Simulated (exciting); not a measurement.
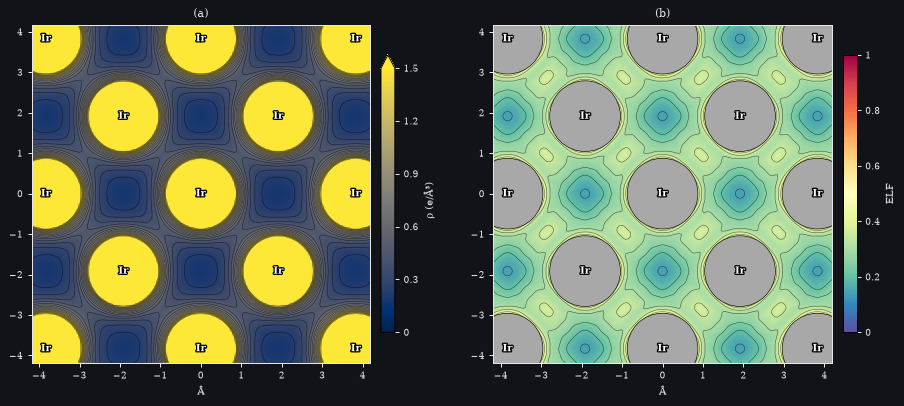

Figure 1: Ir. (a) electron density; (b) ELF on the (100) plane of the conventional cell. Grey discs cover the atomic cores in the ELF map.

Space group Fm-3m.

Method: Kohn-Sham DFT of a periodic cell, PBE, all-electron LAPW+lo, shipped species files (exciting).

```cif
data_structure
_symmetry_space_group_name_H-M 'P 1'
_symmetry_Int_Tables_number 1
_cell_length_a 3.8312
_cell_length_b 3.8312
_cell_length_c 3.8312
_cell_angle_alpha 90.000
_cell_angle_beta 90.000
_cell_angle_gamma 90.000
_cell_volume 56.23
loop_
_atom_site_label
_atom_site_type_symbol
_atom_site_fract_x
_atom_site_fract_y
_atom_site_fract_z
_atom_site_occupancy
Ir1 Ir 0.00000 0.00000 0.00000 1
Ir2 Ir 0.50000 0.50000 0.00000 1
Ir3 Ir 0.50000 0.00000 0.50000 1
Ir4 Ir 0.00000 0.50000 0.50000 1
```

Question: Read the bonding off the picture.

Answer: The plane passes through Ir nuclei. Ir–Ir (2.71 Å): the density is about 0.46 e/Å³ at the midpoint; the ELF is about 0.35 at the midpoint. Between the atoms the lowest density in this plane is 0.18 e/Å³.

The PBE single point behind this took 47 s of wall time on one thread of Arm Neoverse V2. The command was `OMP_NUM_THREADS=1 exciting_smp`. The host was shared with other jobs, which can slow a run.
